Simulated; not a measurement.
# How far exchange reaches in NiCl₂

NiCl₂ (space group R3̄m, No. 166), with a = 3.543 Å and c = 17.335 Å. The couplings belong to the antiferromagnetic state, computed with PBEsol+U (a plane-wave cutoff of 420 eV and 5 × 10 × 10 k-points for the magnetic cell of 6 atoms), with U = 6 eV on Ni d; the moments are 1.69 μB on Ni, counted near the atoms alone. They come from small turns of the moments, whose directions were held while everything else could respond. Energies follow E = −Σ J(ij) e(i)·e(j) over all i ≠ j (each pair enters twice) with unit vectors e; J > 0 favours parallel moments.

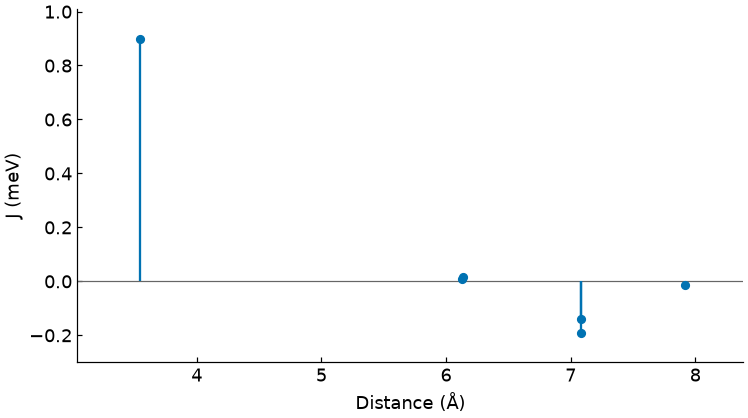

Pairs Ni–Ni at 3.54 Å (6 neighbours) have the strongest coupling: 0.90 meV, which favours parallel moments. The next strongest, −0.19 meV at 7.09 Å, favours antiparallel moments. No pair farther apart than 7.09 Å has more than a tenth of the largest coupling. Not all pairs are satisfied: 16 % of the summed |J| works against the order that the crystal takes in this run. As a check, the couplings were set against total energies of other collinear orders: the costliest of the three lies 8.85 meV a magnetic atom above this state in self-consistent runs, and 9.01 meV by the couplings. Whether the real crystal orders in this way isn't compared here.

What the underlying runs cost (PBEsol+U, spin-polarised, NiCl2, cutoff 420 eV), all on 4 threads of Arm Neoverse V1, shared host:

| run | atoms | k-mesh | wall time |
| --- | --- | --- | --- |
| SCF | 3 | 10×10×10 | 46 s |
| SCF | 6 | 10×5×10 | 25 s |
| SCF | 6 | 10×10×5 | 15 s |
| SCF, exchange couplings and bands, from a saved state | 6 | 5×10×10 | 12 min |

Each time is that of one step. Some steps read the files of earlier runs, which need not all be listed here.
